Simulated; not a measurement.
## Run report: Hf8NO15, geometry relaxation (part 1 of 5)

- system: Hf8NO15 (defect cell, 24 atoms in the cell)
- method: DFT PBE, scalar-relativistic, plane waves, PAW, spin-polarised

The structure derives from a Materials Project entry. It belongs to a series of runs on one base structure; here: N on a O site (d), charge +0, atoms relaxed at the host's cell. Figures and captions count atoms from 1; the log counts them from 0 in places.

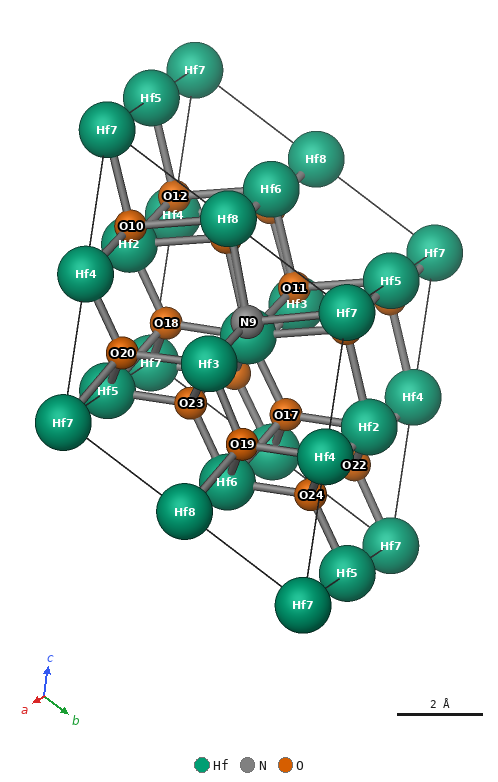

The input geometry (ball-and-stick view of the cell of the calculation, seen slightly off an axis; atoms are numbered from 1 in the order of the input). An atom can appear more than once, as a periodic image.

### The input
```yaml
crystal:
  lattice:
    - [7.2086096238, 0.0, 0.0]
    - [0.0, 7.2086096238, 0.0]
    - [-3.6043048119, -3.6043048119, 5.2639670755]
  atoms:
    - { symbol: Hf, position: [0.4942422798, 0.4945666375, 0.4946987295], spin: 0.2 }
    - { symbol: Hf, position: [0.5, 0.0, 0.5] }
    - { symbol: Hf, position: [0.0031862274, 0.5139229488, 0.5150851539], spin: 0.2 }
    - { symbol: Hf, position: [0.0, 0.0, 0.5] }
    - { symbol: Hf, position: [0.5, 0.0, 0.0] }
    - { symbol: Hf, position: [0.5, 0.5, 0.0] }
    - { symbol: Hf, position: [-0.011503001, -0.0035836548, -0.0116106466], spin: 0.2 }
    - { symbol: Hf, position: [-0.0052129796, 0.502125935, 0.0014084393], spin: 0.2 }
    - { symbol: "N", position: [0.8461588191, 0.587430806, 0.6718768185], spin: 0.2 }
    - { symbol: O, position: [0.8466260625, 0.0966260625, 0.693252125] }
    - { symbol: O, position: [0.3466260625, 0.5966260625, 0.693252125] }
    - { symbol: O, position: [0.3466260625, 0.0966260625, 0.693252125] }
    - { symbol: O, position: [0.6533739375, 0.4033739375, 0.806747875] }
    - { symbol: O, position: [0.6533739375, 0.9033739375, 0.806747875] }
    - { symbol: O, position: [0.1533739375, 0.4033739375, 0.806747875] }
    - { symbol: O, position: [0.1533739375, 0.9033739375, 0.806747875] }
    - { symbol: O, position: [0.4033739375, 0.6533739375, 0.306747875] }
    - { symbol: O, position: [0.4033739375, 0.1533739375, 0.306747875] }
    - { symbol: O, position: [0.9033739375, 0.6533739375, 0.306747875] }
    - { symbol: O, position: [0.9033739375, 0.1533739375, 0.306747875] }
    - { symbol: O, position: [0.0966260625, 0.3466260625, 0.193252125] }
    - { symbol: O, position: [0.0966260625, 0.8466260625, 0.193252125] }
    - { symbol: O, position: [0.5966260625, 0.3466260625, 0.193252125] }
    - { symbol: O, position: [0.5966260625, 0.8466260625, 0.193252125] }
  host:
    lattice:
      - [3.6043048119, 0.0, 0.0]
      - [0.0, 3.6043048119, 0.0]
      - [0.0, 0.0, 5.2639670755]
    atoms:
      - { symbol: Hf, position: [0.5, 0.5, 0.5] }
      - { symbol: Hf, position: [0.0, 0.0, 0.0] }
      - { symbol: O, position: [0.0, 0.5, 0.693252125] }
      - { symbol: O, position: [0.5, 0.0, 0.806747875] }
      - { symbol: O, position: [0.5, 0.0, 0.306747875] }
      - { symbol: O, position: [0.0, 0.5, 0.193252125] }
basis:
  ecutwfc: 420
  xc_grid: 2
kpoints:
  mp_grid: { grid: [2, 2, 2], shift: [0.0, 0.0, 0.0] }
hamiltonian:
  xc: pbe
scf:
  occupations: { method: gaussian, width: 0.01 }
output:
  forces: true
  stress: false
  eigenvalues: true
  populations: true
  charged_corrections: { defect_position: [0.84662606, 0.59662606, 0.69325213] }
  write_density: true
  write_potential: true
  elf: true
  volumetric_format: npy
magnetization:
  spin_polarized: true
relax:
  adjacent_minimum: "off"
  f_tol: 0.025
  max_steps: 45
```

Launch command:
```bash
dft run input.yaml --threads 4 --pin off --max-ram 10240MiB --backend cpu --events-out ev --progress --plain --runs-dir out
```

### What the program printed
```
Engine: dft, x86_64-unknown-linux-gnu
Pseudopotentials: kind: paw
Pseudopotential: Hf, paw, valence charge 26, recommended cutoff 420 eV (normal), Hf.paw
Pseudopotential: N, paw, valence charge 5, recommended cutoff 420 eV (normal), N.paw
Pseudopotential: O, paw, valence charge 6, recommended cutoff 420 eV (normal), O.paw
Functional definition: PBE
  parameter kappa = 0.804
  parameter beta = 0.06672455060314922
  exchange = pbe_x(kappa = kappa, mu = beta*pi^2/3)
  correlation = pbe_c(beta = beta)
Crystal: 24 atoms, lattice volume = 273.537 Å³
Basis set: ecut = 420 eV, 5297 PW (Γ), exchange–correlation on 100×100×100 points (8 copies of the dense FFT grid, shifted against one another)
Bands: 183, of which v1, the nominal top of the filled ones, is band 152 counted from 1 (151 counted from 0)
Symmetry: 1 space group operations
Space group: P1 (ITA 1), of the structure as read, at distance tolerance 6.5e-5 Å
Magnetic group: BNS 1.1 (UNI 1), of the structure as read, at distance tolerance 6.5e-5 Å
k-points: 8
Non-local potential: Hf, projectors of the file, l = 0: 3, l = 1: 2, l = 2: 2, l = 3: 3
Non-local potential: N, projectors of the file, l = 0: 2, l = 1: 2, l = 2: 1
Non-local potential: O, projectors of the file, l = 0: 2, l = 1: 2, l = 2: 1
PAW form: soft (Blöchl's): semilocal exchange-correlation on the pseudo side does not see the compensation charge
PAW one-centre angular grid: Hf, 590 points (default); XC on 64 Gauss nodes
PAW one-centre angular grid: N, 110 points (default); XC on 64 Gauss nodes
PAW one-centre angular grid: O, 110 points (default); XC on 64 Gauss nodes
Initial density: superposition of atomic densities (chi_scale 0.1, normalization cell, long waves kept (reshape's long-wave potential 0.09 eV rms))
Starting moments: Σ|m| = 1 μB on 5 of 24 sites
Initial wavefunctions: pseudopotential atomic-orbital guess
Functional: x = pbe(κ = 0.804, μ = 0.2195149727645171), c = pbe(β = 0.06672455060314922)
SCF iter   1: F=—  HF=-134704.671293 eV  |F-HF|=—  |Δ(HF+E_count)|=         —  Δρ=4.55e-2 (↑4.37e-2 ↓4.55e-2)  dr2=2.09e1  dr2_m=2.64e-2  M=0.331 μB ∫|m|=0.440 μB  β_m=0.30  ethr=3.10e-3  ⟨swp⟩=5.0  Hψ=8504  notcnv=0  defer=108
Mixer restart at iter 1: flushing history
preconditioner: auto → Kerker (q_TF=auto, 2.775 Å⁻¹)  [metal: Δε(μ)=0.004 eV  Ē_g=18.856 eV  σ=0.010 eV  W_gap=0.23  n_scr=112 (ndim 8)  ℏωp=38.0 eV  f_vac=0.002  D(μ)=18.30/eV (n_scr^D=176)]
spin=Collinear: Kerker preconditioning applied to the charge; magnetization (m = ρ↑ − ρ↓) channel mixes plain (no charge-response kernel on spin).
SCF iter   2: F=—  HF=-134705.204885 eV  |F-HF|=—  |Δ(HF+E_count)|=   5.34e-1  Δρ=3.19e-2 (↑3.05e-2 ↓3.19e-2)  dr2=1.22e1  dr2_m=1.60e-2  M=0.339 μB ∫|m|=0.419 μB  β_m=0.60  ethr=3.10e-3  ⟨swp⟩=2.0  Hψ=3483  notcnv=0  defer=394
SCF iter   3: F=—  HF=-134705.788777 eV  |F-HF|=—  |Δ(HF+E_count)|=   5.84e-1  Δρ=1.30e-2 (↑1.18e-2 ↓1.30e-2)  dr2=3.82e0  dr2_m=5.47e-3  M=0.235 μB ∫|m|=0.280 μB  β_m=0.61  ethr=3.10e-3  ⟨swp⟩=2.0  Hψ=5116  notcnv=0  defer=380
SCF iter   4: F=—  HF=-134704.589253 eV  |F-HF|=—  |Δ(HF+E_count)|=    1.20e0  Δρ=8.04e-3 (↑8.04e-3 ↓7.55e-3)  dr2=9.06e-1  dr2_m=9.65e-3  M=0.017 μB ∫|m|=0.171 μB  β_m=0.80  ethr=1.26e-3  ⟨swp⟩=2.3  Hψ=5870  notcnv=0  defer=374
SCF iter   5: F=—  HF=-134705.041724 eV  |F-HF|=—  |Δ(HF+E_count)|=   4.52e-1  Δρ=4.39e-3 (↑4.32e-3 ↓4.39e-3)  dr2=2.53e-1  dr2_m=6.51e-4  M=0.042 μB ∫|m|=0.080 μB  β_m=0.76  ethr=2.99e-4  ⟨swp⟩=2.2  Hψ=4849  notcnv=0  defer=374
SCF iter   6: F=—  HF=-134705.201667 eV  |F-HF|=—  |Δ(HF+E_count)|=         —  Δρ=1.17e-2 (↑9.12e-3 ↓1.17e-2)  dr2=6.04e-2  dr2_m=2.56e-1  M=1.000 μB ∫|m|=1.002 μB  β_m=1.00  ethr=8.34e-5  ⟨swp⟩=2.1  Hψ=5026  notcnv=0  defer=376
Mixer restart at iter 6: flushing history
SCF iter   7: F=—  HF=-134705.114956 eV  |F-HF|=—  |Δ(HF+E_count)|=   8.67e-2  Δρ=1.85e-3 (↑1.84e-3 ↓1.85e-3)  dr2=1.41e-2  dr2_m=5.45e-3  M=1.000 μB ∫|m|=1.046 μB  β_m=0.76  ethr=1.65e-5  ⟨swp⟩=3.0  Hψ=5530  notcnv=0  defer=376
SCF iter   8: F=—  HF=-134705.120663 eV  |F-HF|=—  |Δ(HF+E_count)|=         —  Δρ=8.43e-4 (↑8.43e-4 ↓7.95e-4)  dr2=5.29e-3  dr2_m=8.94e-4  M=1.000 μB ∫|m|=1.063 μB  β_m=0.76  ethr=4.66e-6  ⟨swp⟩=2.6  Hψ=5378  notcnv=0  defer=373
Mixer restart at iter 8: flushing history
SCF iter   9: F=—  HF=-134705.122112 eV  |F-HF|=—  |Δ(HF+E_count)|=   1.45e-3  Δρ=4.64e-4 (↑4.44e-4 ↓4.64e-4)  dr2=2.61e-3  dr2_m=1.59e-4  M=1.000 μB ∫|m|=1.071 μB  β_m=0.74  ethr=1.75e-6  ⟨swp⟩=2.0  Hψ=5441  notcnv=0  defer=373
SCF iter  10: F=—  HF=-134705.122267 eV  |F-HF|=—  |Δ(HF+E_count)|=   1.56e-4  Δρ=2.99e-4 (↑2.99e-4 ↓2.84e-4)  dr2=1.39e-3  dr2_m=4.60e-5  M=1.000 μB ∫|m|=1.074 μB  β_m=0.78  ethr=8.60e-7  ⟨swp⟩=2.0  Hψ=5443  notcnv=0  defer=373
SCF iter  11: F=—  HF=-134705.122689 eV  |F-HF|=—  |Δ(HF+E_count)|=   4.22e-4  Δρ=1.13e-4 (↑1.12e-4 ↓1.13e-4)  dr2=3.47e-4  dr2_m=1.80e-6  M=1.000 μB ∫|m|=1.078 μB  β_m=0.89  ethr=4.60e-7  ⟨swp⟩=2.0  Hψ=4702  notcnv=0  defer=373
SCF iter  12: F=—  HF=-134705.122791 eV  |F-HF|=—  |Δ(HF+E_count)|=   1.02e-4  Δρ=5.61e-5 (↑5.61e-5 ↓5.15e-5)  dr2=7.16e-5  dr2_m=9.98e-7  M=1.000 μB ∫|m|=1.078 μB  β_m=0.92  ethr=1.15e-7  ⟨swp⟩=2.0  Hψ=4840  notcnv=0  defer=373
SCF iter  13: F=—  HF=-134705.122799 eV  |F-HF|=—  |Δ(HF+E_count)|=   7.98e-6  Δρ=2.71e-5 (↑1.74e-5 ↓2.71e-5)  dr2=8.29e-6  dr2_m=3.79e-7  M=1.000 μB ∫|m|=1.078 μB  β_m=0.96  ethr=5.16e-9  ⟨swp⟩=15.7  Hψ=27660  notcnv=0
SCF iter  14: F=-134705.122792 eV  HF=-134705.122801 eV  |F-HF|=8.09e-6  |Δ(HF+E_count)|=   1.73e-6  Δρ=1.34e-5 (↑1.28e-5 ↓1.34e-5)  dr2=2.91e-6  dr2_m=1.52e-8  M=1.000 μB ∫|m|=1.077 μB  ethr=2.74e-9  ⟨swp⟩=11.8  Hψ=28061  notcnv=0
SCF 1 converged in 14 iterations: F = -134705.122792 eV  dr2 = 2.91e-6
  greatest PAW one-centre occupation: 0.999 electrons in one spin orbital (limit 2), on the Hf atom at site 4 (counted from 0), in its partial waves of l = 0
relax step   1: F+E_penalty+E_count = -134705.12279246 eV  Δ(F+E_penalty+E_count) = +0.000e0 eV  max|allowed force component| = 3.673e0 eV/Å  Δτ_max = 0.0000 Å  (14 SCF iters, dr2 threshold 1.56e-5 eV, accepted)
Initial density: handed on by an earlier stage of this run
Starting moments: Σ|m| = 1 μB on 5 of 24 sites; this step starts from the density that it was given
Initial wavefunctions: those handed on with the density
iter 1 solved again at ethr=9.65e-5 eV; its pass at ethr=3.10e-3 eV (dr2=2.92e-1 eV) is discarded
SCF iter   1: F=—  HF=-134705.487040 eV  |F-HF|=—  |Δ(HF+E_count)|=         —  Δρ=8.64e-3 (↑6.01e-3 ↓8.64e-3)  dr2=2.92e-1  dr2_m=2.92e-2  M=1.000 μB ∫|m|=1.087 μB  β_m=0.30  ethr=9.65e-5  ⟨swp⟩=1.5  Hψ=9151  notcnv=0  defer=388
preconditioner: auto → Kerker (q_TF=auto, 2.775 Å⁻¹)  [metal: Δε(μ)=0.009 eV  Ē_g=18.004 eV  σ=0.010 eV  W_gap=0.47  n_scr=112 (ndim 8)  ℏωp=38.0 eV  f_vac=0.061  D(μ)=11.57/eV (n_scr^D=112)]
spin=Collinear: Kerker preconditioning applied to the charge; magnetization (m = ρ↑ − ρ↓) channel mixes plain (no charge-response kernel on spin).
SCF iter   2: F=—  HF=-134705.504848 eV  |F-HF|=—  |Δ(HF+E_count)|=   1.78e-2  Δρ=6.42e-3 (↑4.35e-3 ↓6.42e-3)  dr2=1.69e-1  dr2_m=1.80e-2  M=1.000 μB ∫|m|=1.086 μB  β_m=0.65  ethr=9.64e-5  ⟨swp⟩=2.0  Hψ=3046  notcnv=0  defer=388
preconditioner: auto → Resta (q_TF=auto, 2.775 Å⁻¹)  ε∞=5.5  [insulator: Δε(μ)=0.018 eV  Ē_g=18.009 eV  σ=0.010 eV  W_gap=0.79  n_scr=112 (ndim 8)  ℏωp=38.0 eV  f_vac=0.061  D(μ)=6.43/eV (n_scr^D=50)  ε∞_Penn≈5.5]
spin=Collinear: Resta preconditioning applied to the charge; magnetization (m = ρ↑ − ρ↓) channel mixes plain (no charge-response kernel on spin).
SCF iter   3: F=—  HF=-134705.512980 eV  |F-HF|=—  |Δ(HF+E_count)|=         —  Δρ=1.15e-3 (↑9.54e-4 ↓1.15e-3)  dr2=1.44e-2  dr2_m=3.96e-4  M=1.000 μB ∫|m|=1.080 μB  β_m=0.65  ethr=5.57e-5  ⟨swp⟩=3.0  Hψ=5155  notcnv=0  defer=388
Mixer restart at iter 3: flushing history
SCF iter   4: F=—  HF=-134705.511956 eV  |F-HF|=—  |Δ(HF+E_count)|=   1.02e-3  Δρ=4.59e-4 (↑4.59e-4 ↓4.49e-4)  dr2=1.88e-3  dr2_m=7.42e-5  M=1.000 μB ∫|m|=1.080 μB  β_m=0.68  ethr=4.75e-6  ⟨swp⟩=2.8  Hψ=5737  notcnv=0  defer=384
SCF iter   5: F=—  HF=-134705.512298 eV  |F-HF|=—  |Δ(HF+E_count)|=   3.42e-4  Δρ=2.05e-4 (↑1.90e-4 ↓2.05e-4)  dr2=4.46e-4  dr2_m=1.54e-5  M=1.000 μB ∫|m|=1.080 μB  β_m=0.68  ethr=6.21e-7  ⟨swp⟩=2.3  Hψ=5376  notcnv=0  defer=384
SCF iter   6: F=—  HF=-134705.512394 eV  |F-HF|=—  |Δ(HF+E_count)|=   9.64e-5  Δρ=1.07e-4 (↑8.91e-5 ↓1.07e-4)  dr2=9.83e-5  dr2_m=3.09e-6  M=1.000 μB ∫|m|=1.080 μB  β_m=0.68  ethr=1.47e-7  ⟨swp⟩=2.2  Hψ=5407  notcnv=0  defer=384
SCF iter   7: F=-134705.512397 eV  HF=-134705.512401 eV  |F-HF|=4.05e-6  |Δ(HF+E_count)|=   6.95e-6  Δρ=4.48e-5 (↑3.83e-5 ↓4.48e-5)  dr2=1.87e-5  dr2_m=4.77e-7  M=1.000 μB ∫|m|=1.080 μB  ethr=3.24e-8  ⟨swp⟩=15.7  Hψ=28473  notcnv=0
SCF 2 converged in 7 iterations: F = -134705.512397 eV  dr2 = 1.87e-5
[... from here on the iterations of each SCF are left out, up to the last one ...]
relax step   2: F+E_penalty+E_count = -134705.51239695 eV  Δ(F+E_penalty+E_count) = -3.896e-1 eV  max|allowed force component| = 7.382e-1 eV/Å  Δτ_max = 0.0953 Å  (7 SCF iters, dr2 threshold 1.00e-4 eV, accepted)
[... from here on the SCF iterations and repeated set-up lines of each step are left out, up to the last step ...]
SCF 3 converged in 5 iterations: F = -134705.584696 eV  dr2 = 7.34e-6
relax step   3: F+E_penalty+E_count = -134705.58469578 eV  Δ(F+E_penalty+E_count) = -7.230e-2 eV  max|allowed force component| = 2.810e-1 eV/Å  Δτ_max = 0.0291 Å  (5 SCF iters, dr2 threshold 3.41e-5 eV, accepted)
SCF 4 converged in 8 iterations: F = -134705.514862 eV  dr2 = 1.04e-6
relax step   4: F+E_penalty+E_count = -134705.51486174 eV  Δ(F+E_penalty+E_count) = +6.983e-2 eV  max|allowed force component| = 6.384e-1 eV/Å  Δτ_max = 0.2000 Å  (8 SCF iters, dr2 threshold 4.93e-6 eV, rejected (line search))
SCF 5 converged in 11 iterations: F = -134705.623475 eV  dr2 = 1.47e-8
relax step   5: F+E_penalty+E_count = -134705.62347482 eV  Δ(F+E_penalty+E_count) = -3.878e-2 eV  max|allowed force component| = 1.387e-1 eV/Å  Δτ_max = 0.0639 Å  (11 SCF iters, accepted)
SCF 6 converged in 9 iterations: F = -134705.639219 eV  dr2 = 5.99e-7
relax step   6: F+E_penalty+E_count = -134705.63921851 eV  Δ(F+E_penalty+E_count) = -1.574e-2 eV  max|allowed force component| = 3.221e-1 eV/Å  Δτ_max = 0.1000 Å  (9 SCF iters, dr2 threshold 2.79e-6 eV, accepted)
SCF 7 converged in 7 iterations: F = -134705.661105 eV  dr2 = 1.61e-6
relax step   7: F+E_penalty+E_count = -134705.66110544 eV  Δ(F+E_penalty+E_count) = -2.189e-2 eV  max|allowed force component| = 4.389e-1 eV/Å  Δτ_max = 0.0776 Å  (7 SCF iters, dr2 threshold 2.53e-5 eV, accepted)
SCF 8 converged in 6 iterations: F = -134705.705810 eV  dr2 = 1.75e-5
relax step   8: F+E_penalty+E_count = -134705.70581049 eV  Δ(F+E_penalty+E_count) = -4.471e-2 eV  max|allowed force component| = 4.904e-1 eV/Å  Δτ_max = 0.0735 Å  (6 SCF iters, dr2 threshold 1.00e-4 eV, accepted)
SCF 9 converged in 6 iterations: F = -134705.892983 eV  dr2 = 3.95e-5
relax step   9: F+E_penalty+E_count = -134705.89298309 eV  Δ(F+E_penalty+E_count) = -1.872e-1 eV  max|allowed force component| = 2.799e-1 eV/Å  Δτ_max = 0.2000 Å  (6 SCF iters, dr2 threshold 1.00e-4 eV, accepted)
SCF 10 converged in 7 iterations: F = -134706.012261 eV  dr2 = 1.20e-5
relax step  10: F+E_penalty+E_count = -134706.01226053 eV  Δ(F+E_penalty+E_count) = -1.193e-1 eV  max|allowed force component| = 5.596e-1 eV/Å  Δτ_max = 0.1988 Å  (7 SCF iters, dr2 threshold 2.55e-5 eV, accepted)
SCF 11 converged in 6 iterations: F = -134706.177820 eV  dr2 = 2.87e-5
relax step  11: F+E_penalty+E_count = -134706.17782001 eV  Δ(F+E_penalty+E_count) = -1.656e-1 eV  max|allowed force component| = 6.636e-1 eV/Å  Δτ_max = 0.1789 Å  (6 SCF iters, dr2 threshold 1.00e-4 eV, accepted)
SCF 12 converged in 6 iterations: F = -134706.550081 eV  dr2 = 4.16e-5
relax step  12: F+E_penalty+E_count = -134706.55008070 eV  Δ(F+E_penalty+E_count) = -3.723e-1 eV  max|allowed force component| = 2.927e-1 eV/Å  Δτ_max = 0.2000 Å  (6 SCF iters, dr2 threshold 1.00e-4 eV, accepted)
SCF 13 converged in 6 iterations: F = -134706.559293 eV  dr2 = 1.67e-6
relax step  13: F+E_penalty+E_count = -134706.55929258 eV  Δ(F+E_penalty+E_count) = -9.212e-3 eV  max|allowed force component| = 2.723e-1 eV/Å  Δτ_max = 0.0341 Å  (6 SCF iters, dr2 threshold 1.67e-5 eV, accepted)
SCF 14 converged in 6 iterations: F = -134706.561809 eV  dr2 = 6.43e-6
relax step  14: F+E_penalty+E_count = -134706.56180867 eV  Δ(F+E_penalty+E_count) = -2.516e-3 eV  max|allowed force component| = 3.882e-1 eV/Å  Δτ_max = 0.0648 Å  (6 SCF iters, dr2 threshold 1.44e-5 eV, accepted)
SCF 15 converged in 5 iterations: F = -134706.596353 eV  dr2 = 1.15e-5
relax step  15: F+E_penalty+E_count = -134706.59635254 eV  Δ(F+E_penalty+E_count) = -3.454e-2 eV  max|allowed force component| = 4.314e-2 eV/Å  Δτ_max = 0.0387 Å  (5 SCF iters, dr2 threshold 1.00e-4 eV, accepted)
SCF 16 converged in 5 iterations: F = -134706.596359 eV  dr2 = 1.90e-8
relax step  16: F+E_penalty+E_count = -134706.59635936 eV  Δ(F+E_penalty+E_count) = -6.815e-6 eV  max|allowed force component| = 4.221e-2 eV/Å  Δτ_max = 0.0000 Å  (5 SCF iters, accepted)
SCF iter   1: F=—  HF=-134706.597106 eV  |F-HF|=—  |Δ(HF+E_count)|=         —  Δρ=2.54e-4 (↑2.18e-4 ↓2.54e-4)  dr2=2.87e-4  dr2_m=1.21e-5  M=1.000 μB ∫|m|=1.091 μB  β_m=0.65  ethr=5.79e-7  ⟨swp⟩=2.0  Hψ=5538  notcnv=0  defer=382
preconditioner: auto → Resta (q_TF=auto, 2.775 Å⁻¹)  ε∞=5.5  [insulator: Δε(μ)=0.897 eV  Ē_g=17.955 eV  σ=0.010 eV  W_gap=1.00  n_scr=112 (ndim 8)  ℏωp=38.0 eV  f_vac=0.042  D(μ)=0.00/eV (n_scr^D=0)  ε∞_Penn≈5.5]
spin=Collinear: Resta preconditioning applied to the charge; magnetization (m = ρ↑ − ρ↓) channel mixes plain (no charge-response kernel on spin).
SCF iter   2: F=—  HF=-134706.596711 eV  |F-HF|=—  |Δ(HF+E_count)|=   3.94e-4  Δρ=1.00e-4 (↑8.83e-5 ↓1.00e-4)  dr2=4.51e-5  dr2_m=2.38e-6  M=1.000 μB ∫|m|=1.091 μB  β_m=0.57  ethr=9.48e-8  ⟨swp⟩=2.0  Hψ=5037  notcnv=0  defer=382
SCF iter   3: F=—  HF=-134706.596707 eV  |F-HF|=—  |Δ(HF+E_count)|=   3.87e-6  Δρ=4.62e-5 (↑3.91e-5 ↓4.62e-5)  dr2=1.03e-5  dr2_m=5.75e-7  M=1.000 μB ∫|m|=1.091 μB  β_m=0.64  ethr=1.49e-8  ⟨swp⟩=2.0  Hψ=4703  notcnv=0  defer=382
SCF iter   4: F=—  HF=-134706.596707 eV  |F-HF|=—  |Δ(HF+E_count)|=   4.12e-7  Δρ=1.14e-5 (↑9.09e-6 ↓1.14e-5)  dr2=1.05e-6  dr2_m=4.27e-8  M=1.000 μB ∫|m|=1.091 μB  β_m=0.78  ethr=3.41e-9  ⟨swp⟩=2.0  Hψ=4697  notcnv=0  defer=382
SCF iter   5: F=—  HF=-134706.596707 eV  |F-HF|=—  |Δ(HF+E_count)|=   8.68e-8  Δρ=3.41e-6 (↑3.11e-6 ↓3.41e-6)  dr2=9.55e-8  dr2_m=2.20e-9  M=1.000 μB ∫|m|=1.091 μB  β_m=0.82  ethr=3.47e-10  ⟨swp⟩=2.0  Hψ=4721  notcnv=0  defer=382
SCF iter   6: F=-134706.596707 eV  HF=-134706.596707 eV  |F-HF|=3.73e-8  |Δ(HF+E_count)|=   3.64e-8  Δρ=2.06e-6 (↑1.89e-6 ↓2.06e-6)  dr2=4.46e-8  dr2_m=4.04e-10  M=1.000 μB ∫|m|=1.091 μB  ethr=3.15e-11  ⟨swp⟩=10.9  Hψ=22257  notcnv=0
SCF 17 converged in 6 iterations: F = -134706.596707 eV  dr2 = 4.46e-8
relax step  17: F+E_penalty+E_count = -134706.59670697 eV  Δ(F+E_penalty+E_count) = -3.476e-4 eV  max|allowed force component| = 1.204e-2 eV/Å  Δτ_max = 0.0033 Å  (6 SCF iters, accepted)
```

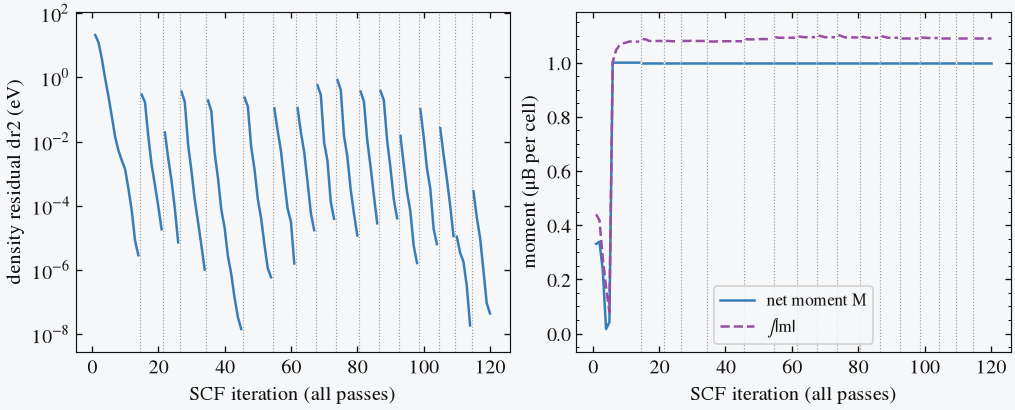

Convergence of the self-consistent field: density residual dr2 and magnetic moment against the SCF iteration. The dotted lines part the SCF passes of the relaxation: geometry steps, rejected trials and re-solves on a re-selected basis. The 17 passes take 5 to 14 iterations each, 120 in all. The net moment goes from 0.3 to 1.0 μB per cell.

Timing: the PBE relaxation behind this (24 atoms in its input) took 4.4 min of wall time on 4 threads of AMD EPYC 7B13 (Zen 3), with a peak memory of 1.7 GiB. The machine was shared, and the program was a development build.
